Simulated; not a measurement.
# Formation energy of Cl_i in Li₂ZnCl₄

A Cl interstitial, placed in a void with 4 neighbours (Cl_i) in Li₂ZnCl₄ (Fd3̄m), in a supercell of 56 atoms, by PBEsol. Formation energies are given with chemical potentials of the pure elements. For Cl this is the Cl-rich limit, where the defect costs the least; other conditions shift all charge states alike. The solid line is the lowest formation energy, dotted lines continue each charge state, and the slope is the charge.

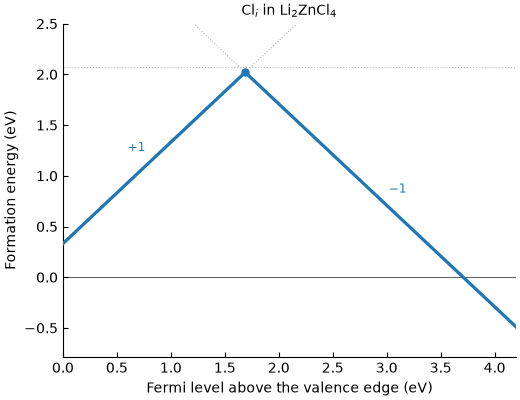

## Read from the plot

1. Which charge state is the lowest with the Fermi level 2.5 eV above the valence edge, and what does the defect cost there?
2. Where is the level ε(+1/−1)?
3. Does it act as a donor or an acceptor when the Fermi level is in the middle of the gap?

## Answers

1. −1, at 1.21 eV.
2. 1.69 eV above the valence edge, which is 2.51 eV below the conduction edge.
3. As an acceptor: it is negatively charged.

Where a line runs below zero the crystal would take up the defect until the Fermi level has moved. Charge states from +1 to −1 were run. Only this site was run; in some charge states another one may be lower. Charged states carry corrections for the periodic images and the potential's zero, of up to 0.44 eV. PBEsol gives a gap of 4.20 eV, probably less than the measured one, and it can misplace deep levels by an eV or more. The host's structure is taken as given; whether Li₂ZnCl₄ has it at room conditions isn't tested.

Unless a measurement is named, the values are calculated.

Wall times in the study that this comes from, which may hold more runs than are used here, all on 4 threads of Intel Xeon 6975P-C (Granite Rapids), shared host:

| run | level | formula | atoms | charge | k-mesh | cutoff | runs | wall time |
| --- | --- | --- | --- | --- | --- | --- | --- | --- |
| relaxation of atoms | PBEsol | Li16Zn8Cl33 | 57 | -1 | 1×1×1 | 420 eV | 1 | 70 s |
| relaxation of atoms | PBEsol, spin-polarised | Li16Zn8Cl33 | 57 | 0 | 1×1×1 | 420 eV | 1 | 2.6 min |
| relaxation of atoms | PBEsol | Li16Zn8Cl33 | 57 | +1 | 1×1×1 | 420 eV | 1 | 78 s |
| relaxation of atoms | PBEsol, spin-polarised | Li16Zn8Cl33 | 57 | +1 | 1×1×1 | 420 eV | 1 | 1.8 min |
| relaxation of atoms | PBEsol | Li2ZnCl4 | 56 | 0 | 1×1×1 | 420 eV | 1 | 8.2 s |
| SCF and bands | PBEsol | Li2ZnCl4 | 14 | 0 | 5×5×5 | 420 eV | 2 | 8.1 s each |
| SCF, from a saved state | PBEsol | Li16Zn8Cl33 | 57 | -1 | 2×2×2 | 420 eV | 1 | 35 s |
| SCF, from a saved state | PBEsol, spin-polarised | Li16Zn8Cl33 | 57 | 0 | 2×2×2 | 420 eV | 3 | 70 to 74 s each |
| SCF and fields at the nuclei, from a saved state | PBEsol, spin-polarised | Li16Zn8Cl33 | 57 | 0 | 2×2×2 | 420 eV | 1 | 69 s |
| SCF, from a saved state | PBEsol | Li16Zn8Cl33 | 57 | +1 | 2×2×2 | 420 eV | 1 | 37 s |
| SCF and fields at the nuclei, from a saved state | PBEsol, spin-polarised | Li16Zn8Cl33 | 57 | +1 | 2×2×2 | 420 eV | 1 | 74 s |
| SCF | PBEsol | Li2ZnCl4 | 56 | 0 | 2×2×2 | 420 eV | 1 | 6.4 s |
| place-levels (post-processing) | PBEsol | Li16Zn8Cl33 | 57 | 0 | – | – | 1 | 0.41 s |

Each time is that of one step. Some steps read the files of earlier runs, which need not all be listed here.
